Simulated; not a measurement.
**AlH5O2Si: one molecule under many settings**

How do the results and run time of AlH5O2Si respond when the settings are drawn wide?

The runs use an electronic-structure code, Gaussian basis; the settings change from run to run.

### 1 The molecule

The geometry comes from an earlier relaxation with PBE0-D4 in a triple-zeta def2 set; it is a stationary point, not always the lowest conformer.

SMILES `[OH][AlH][SiH2]O`, 9 atoms, charge 0, spin multiplicity 1.

Atoms are counted from 1 here; the program's logs count them from 0.

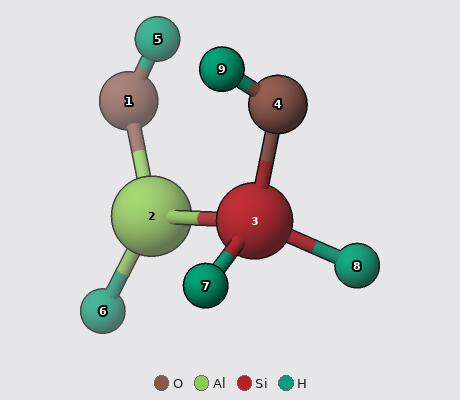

The structure; oxygen brown, aluminium green, silicon red, hydrogen teal; atoms are numbered from 1 in the order of the file.

Geometry (Å):

```mol
AlH5O2Si
  3D, bonds by distance, orders not assigned

  9  8  0  0  0  0  0  0  0  0999 V2000
   -0.9876    2.1420   -0.4646 O   0  0
   -0.2880    1.2242    0.7849 Al  0  0
    0.3616   -1.1103    0.2951 Si  0  0
    0.2232   -1.4744   -1.3241 O   0  0
   -1.1852    1.7721   -1.3240 H   0  0
   -0.1140    1.9794    2.1665 H   0  0
    1.7458   -1.4122    0.7800 H   0  0
   -0.5426   -2.0761    0.9802 H   0  0
    0.8752   -1.0909   -1.9113 H   0  0
  1  2  8  0
  2  3  8  0
  3  4  8  0
  1  5  8  0
  2  6  8  0
  3  7  8  0
  3  8  8  0
  4  9  8  0
M  END
```

### 2 BLYP/def2-SVP

Set apart from the defaults: charge +1, multiplicity 2, restricted open-shell orbitals, coordinates scaled by 0.92.

File in.yaml:

```yaml
crystal:
  periodic: [false, false, false]
  atoms:
    - {symbol: O, position_ang: [-0.908549, 1.970610, -0.427392]}
    - {symbol: Al, position_ang: [-0.264968, 1.126220, 0.722070]}
    - {symbol: Si, position_ang: [0.332689, -1.021521, 0.271475]}
    - {symbol: O, position_ang: [0.205313, -1.356488, -1.218167]}
    - {symbol: H, position_ang: [-1.090421, 1.630378, -1.218089]}
    - {symbol: H, position_ang: [-0.104857, 1.821073, 1.993185]}
    - {symbol: H, position_ang: [1.606151, -1.299237, 0.717587]}
    - {symbol: H, position_ang: [-0.499157, -1.909996, 0.901808]}
    - {symbol: H, position_ang: [0.805218, -1.003636, -1.758393]}
basis:
  gaussian: {orbitals: def2-SVP}
total_charge: 1
magnetization: {spin_polarized: false, initial_magnetization: 1}
hamiltonian: {xc: {name: BLYP}}
output: {forces: true}
```

Run with:

```bash
$ dft run in.yaml --threads 2 --pin off --events-out ev --progress --plain --max-ram 4352MiB
```

The program printed (excerpt; [...] marks lines left out):

```text
Functional definition: BLYP
  name "BLYP"
  cite "Becke, Phys. Rev. A 38, 3098 (1988) doi:10.1103/PhysRevA.38.3098"
  cite "Lee, Yang & Parr, Phys. Rev. B 37, 785 (1988) doi:10.1103/PhysRevB.37.785"
[...]
965 factors; their error is unknown
[...]
mean field -18632.24608767 eV, -684.7224143319 hartree, gradient 2.8e-5 eV, S^2 0.750000; 1 other end points of the search recorded, 0 dependent functions left out
[...]
reference -18632.24641680 eV, -684.7224264271 hartree; 24, 23 occupied and 65, 66 virtual orbitals, 965 factors
Total energy: -18632.24641680 eV, -684.7224264271 hartree
Atom 0 at    -0.908549     1.970610    -0.427392 Å, force    -0.591547     4.113222     1.415976 eV/Å
Atom 1 at    -0.264968     1.126220     0.722070 Å, force     1.015784    -0.172363     3.256419 eV/Å
Atom 2 at     0.332689    -1.021521     0.271475 Å, force     0.619207    -1.216225     3.162696 eV/Å
Atom 3 at     0.205313    -1.356488    -1.218167 Å, force    -4.709503    -2.744560    -1.816401 eV/Å
Atom 4 at    -1.090421     1.630378    -1.218089 Å, force    -1.807860    -1.651217    -6.310740 eV/Å
Atom 5 at    -0.104857     1.821073     1.993185 Å, force     0.456220     0.700292     2.246577 eV/Å
Atom 6 at     1.606151    -1.299237     0.717587 Å, force     2.874525     0.177186     1.078148 eV/Å
Atom 7 at    -0.499157    -1.909996     0.901808 Å, force    -2.258387    -1.370366     1.668385 eV/Å
Atom 8 at     0.805218    -1.003636    -1.758393 Å, force     4.401561     2.164029    -4.701059 eV/Å
Dipole moment:     0.283734    -0.072196    -0.009020 e Å
```

It took 4.2 s on 2 threads of Arm Neoverse V1, shared host.

Largest force 6.794 eV/Å.

### 3 HSE06/aug-pcseg-2

Set apart from the defaults: charge +1, multiplicity 2, restricted open-shell orbitals, atoms shaken by 0.08 Å, D3(BJ) dispersion.

File in.yaml:

```yaml
crystal:
  periodic: [false, false, false]
  atoms:
    - {symbol: O, position_ang: [-1.102499, 2.207522, -0.576725]}
    - {symbol: Al, position_ang: [-0.224490, 1.334589, 0.690999]}
    - {symbol: Si, position_ang: [0.372417, -1.235666, 0.446357]}
    - {symbol: O, position_ang: [0.205341, -1.420463, -1.306824]}
    - {symbol: H, position_ang: [-1.126354, 1.696609, -1.338117]}
    - {symbol: H, position_ang: [-0.109381, 1.914657, 2.150001]}
    - {symbol: H, position_ang: [1.722026, -1.331222, 0.839480]}
    - {symbol: H, position_ang: [-0.627251, -2.098990, 0.974034]}
    - {symbol: H, position_ang: [0.790129, -1.040659, -1.871826]}
basis:
  gaussian: {orbitals: aug-pcseg-2}
total_charge: 1
magnetization: {spin_polarized: false, initial_magnetization: 1}
hamiltonian: {xc: {name: HSE06}, dispersion: d3bj}
output: {forces: true}
```

Launched as before.

The program printed (excerpt; [...] marks lines left out):

```text
Functional definition: HSE06
  name "HSE06"
  cite "Heyd, Scuseria & Ernzerhof, J. Chem. Phys. 118, 8207 (2003) doi:10.1063/1.1564060"
  cite "Krukau, Vydrov, Izmaylov & Scuseria, J. Chem. Phys. 125, 224106 (2006) doi:10.1063/1.2404663"
  cite "Heyd & Scuseria, J. Chem. Phys. 120, 7274 (2004) doi:10.1063/1.1668634"
  cite "Ernzerhof & Perdew, J. Chem. Phys. 109, 3313 (1998) doi:10.1063/1.476928"
  cite "Perdew, Burke & Ernzerhof, Phys. Rev. Lett. 77, 3865 (1996) doi:10.1103/PhysRevLett.77.3865"
  parent pbe
[...]
  # The whole range is PBE's own exchange, as in plane waves. The composition of these papers is wPBEh.
[...]
1381 factors; their error is unknown
192 factors; integrals over basis functions are off by at most 2.9e-6 eV
[...]
Total energy: -18634.02229001 eV, -684.7876885639 hartree
Atom 0 at    -1.102499     2.207522    -0.576725 Å, force     1.784610    -0.545231     3.826622 eV/Å
Atom 1 at    -0.224490     1.334589     0.690999 Å, force    -1.779705     2.094975    -1.131504 eV/Å
Atom 2 at     0.372417    -1.235666     0.446357 Å, force    -0.608716    -0.542902    -4.742238 eV/Å
Atom 3 at     0.205341    -1.420463    -1.306824 Å, force    -2.733629    -1.066122     5.979038 eV/Å
Atom 4 at    -1.126354     1.696609    -1.338117 Å, force    -0.480328    -1.072712    -2.715532 eV/Å
Atom 5 at    -0.109381     1.914657     2.150001 Å, force     0.274884    -0.251569     0.092868 eV/Å
Atom 6 at     1.722026    -1.331222     0.839480 Å, force     1.430461     0.091726     0.647374 eV/Å
Atom 7 at    -0.627251    -2.098990     0.974034 Å, force    -0.827108    -0.394806     0.667283 eV/Å
Atom 8 at     0.790129    -1.040659    -1.871826 Å, force     2.939531     1.686641    -2.623910 eV/Å
Dipole moment:     0.560738    -0.276158     0.381643 e Å
```

Run time: 34 s. Hardware: 2 threads of Arm Neoverse V1, shared host; peak memory 1.5 GiB.

Largest force 6.660 eV/Å.

### 4 PBE0-DH/6-31G

This run has the search for lower states set to full.

File in.yaml:

```yaml
crystal:
  periodic: [false, false, false]
  atoms:
    - {symbol: O, position_ang: [-0.987553, 2.141968, -0.464557]}
    - {symbol: Al, position_ang: [-0.288009, 1.224152, 0.784859]}
    - {symbol: Si, position_ang: [0.361618, -1.110348, 0.295082]}
    - {symbol: O, position_ang: [0.223167, -1.474443, -1.324094]}
    - {symbol: H, position_ang: [-1.185240, 1.772150, -1.324010]}
    - {symbol: H, position_ang: [-0.113975, 1.979427, 2.166506]}
    - {symbol: H, position_ang: [1.745816, -1.412215, 0.779986]}
    - {symbol: H, position_ang: [-0.542561, -2.076083, 0.980226]}
    - {symbol: H, position_ang: [0.875237, -1.090908, -1.911297]}
basis:
  gaussian: {orbitals: 6-31G}
hamiltonian: {xc: {name: PBE0-DH}}
scf: {lower_state_search: full}
output: {forces: true}
```

Same command.

The program printed (excerpt; [...] marks lines left out):

```text
Functional definition: PBE0-DH
  name "PBE0-DH"
  cite "Brémond & Adamo, J. Chem. Phys. 135, 024106 (2011) doi:10.1063/1.3604569"
  cite "Perdew, Burke & Ernzerhof, Phys. Rev. Lett. 77, 3865 (1996) doi:10.1103/PhysRevLett.77.3865"
[...]
589 factors; integrals over basis functions are off by at most 2.9e-4 eV
[...]
mean field -18632.74939570 eV, -684.7409105607 hartree, gradient 2.1e-6 eV, S^2 0.000000; 0 other end points of the search recorded, 0 dependent functions left out
12 core orbitals not correlated: weight in the atoms' cores, before any rotation towards them, 1.000 or more for the frozen orbitals, at most 0.000 for the correlated occupied ones
reference -18632.74941905 eV, -684.7409114190 hartree; 12, 12 occupied and 30, 30 virtual orbitals, 589 factors
second order -11.67422113 eV of doubles, -0.00000000 eV of singles
[...]
Total energy: -18634.20869669 eV, -684.7945388832 hartree
Atom 0 at    -0.987553     2.141968    -0.464557 Å, force    -0.278360     0.181912    -0.666625 eV/Å
Atom 1 at    -0.288009     1.224152     0.784859 Å, force     0.511070    -0.556759     0.979213 eV/Å
Atom 2 at     0.361618    -1.110348     0.295082 Å, force    -0.123691     0.482392     2.488211 eV/Å
Atom 3 at     0.223167    -1.474443    -1.324094 Å, force    -0.026678    -0.290982    -2.084098 eV/Å
Atom 4 at    -1.185240     1.772150    -1.324010 Å, force    -0.283207     0.327760    -0.494201 eV/Å
Atom 5 at    -0.113975     1.979427     2.166506 Å, force     0.026329     0.079627     0.177576 eV/Å
Atom 6 at     1.745816    -1.412215     0.779986 Å, force     0.232536    -0.033853     0.127650 eV/Å
Atom 7 at    -0.542561    -2.076083     0.980226 Å, force    -0.100351    -0.086659     0.122817 eV/Å
Atom 8 at     0.875237    -1.090908    -1.911297 Å, force     0.042351    -0.103439    -0.650543 eV/Å
Dipole moment:     0.319061    -0.050004    -0.093398 e Å
```

Wall time 2.8 s (2 threads of Arm Neoverse V1, shared host).

Largest force 2.538 eV/Å, dipole 1.61 D.

### 5 B97M-V/cc-pVTZ

This run has atoms shaken by 0.03 Å.

File in.yaml:

```yaml
crystal:
  periodic: [false, false, false]
  atoms:
    - {symbol: O, position_ang: [-0.977917, 2.225292, -0.451027]}
    - {symbol: Al, position_ang: [-0.268230, 1.148365, 0.721817]}
    - {symbol: Si, position_ang: [0.356989, -1.138659, 0.276878]}
    - {symbol: O, position_ang: [0.254936, -1.420133, -1.294942]}
    - {symbol: H, position_ang: [-1.203268, 1.783900, -1.320700]}
    - {symbol: H, position_ang: [-0.072894, 1.974685, 2.179501]}
    - {symbol: H, position_ang: [1.674582, -1.399208, 0.774031]}
    - {symbol: H, position_ang: [-0.573919, -2.060712, 0.956702]}
    - {symbol: H, position_ang: [0.903217, -1.067845, -1.893917]}
basis:
  gaussian: {orbitals: cc-pVTZ}
hamiltonian: {xc: {name: B97M-V}}
output: {forces: true}
```

Same command.

The program printed (excerpt; [...] marks lines left out):

```text
Functional definition: B97M-V
  name "B97M-V"
  cite "Mardirossian & Head-Gordon, J. Chem. Phys. 142, 074111 (2015) doi:10.1063/1.4907719"
  cite "Becke, J. Chem. Phys. 107, 8554 (1997) doi:10.1063/1.475007"
  cite "Vydrov & Van Voorhis, J. Chem. Phys. 133, 244103 (2010) doi:10.1063/1.3521275"
  # Of w^i u^j: cxij and so on, Table III.
[...]
  gx(w, u) = cx00 + cx01*u + cx02*u^2 + (cx10 + cx11*u)*w
  gss(w, u) = css00 + css02*u^2 + css10*w + (css32*w^3 + css42*w^4)*u^2
  gos(w, u) = cos00 + cos01*u + cos03*u^3 + cos10*w + cos32*w^3*u^2
[...]
      + integral(e_c_pw_mod_opposite_spin*gos(b97_w_opposite, b97_u_opposite)) + vv10(b, c)
1182 factors; their error is unknown
[...]
mean field -18649.43130767 eV, -685.3539595184 hartree, gradient 2.0e-5 eV, S^2 0.000000; 0 other end points of the search recorded, 0 dependent functions left out
[...]
Total energy: -18649.43137839 eV, -685.3539621172 hartree
Atom 0 at    -0.977917     2.225292    -0.451027 Å, force    -0.130429    -1.680666    -1.411819 eV/Å
Atom 1 at    -0.268230     1.148365     0.721817 Å, force    -0.294747     1.680474     0.887010 eV/Å
Atom 2 at     0.356989    -1.138659     0.276878 Å, force    -0.698696     0.675397     1.198341 eV/Å
Atom 3 at     0.254936    -1.420133    -1.294942 Å, force    -0.276923    -0.649043    -2.003601 eV/Å
Atom 4 at    -1.203268     1.783900    -1.320700 Å, force     0.415876     1.025809     1.682973 eV/Å
Atom 5 at    -0.072894     1.974685     2.179501 Å, force    -0.082517    -0.585319    -0.872432 eV/Å
Atom 6 at     1.674582    -1.399208     0.774031 Å, force     1.099466    -0.291215     0.497400 eV/Å
Atom 7 at    -0.573919    -2.060712     0.956702 Å, force    -0.118453    -0.217873     0.064333 eV/Å
Atom 8 at     0.903217    -1.067845    -1.893917 Å, force     0.086422     0.042437    -0.042206 eV/Å
Dipole moment:     0.222615    -0.290314    -0.429067 e Å
```

Run time: 12 s. Hardware: 2 threads of Arm Neoverse V1, shared host.

Largest force 2.199 eV/Å, dipole 2.71 D.

[end of part 1 of 2]
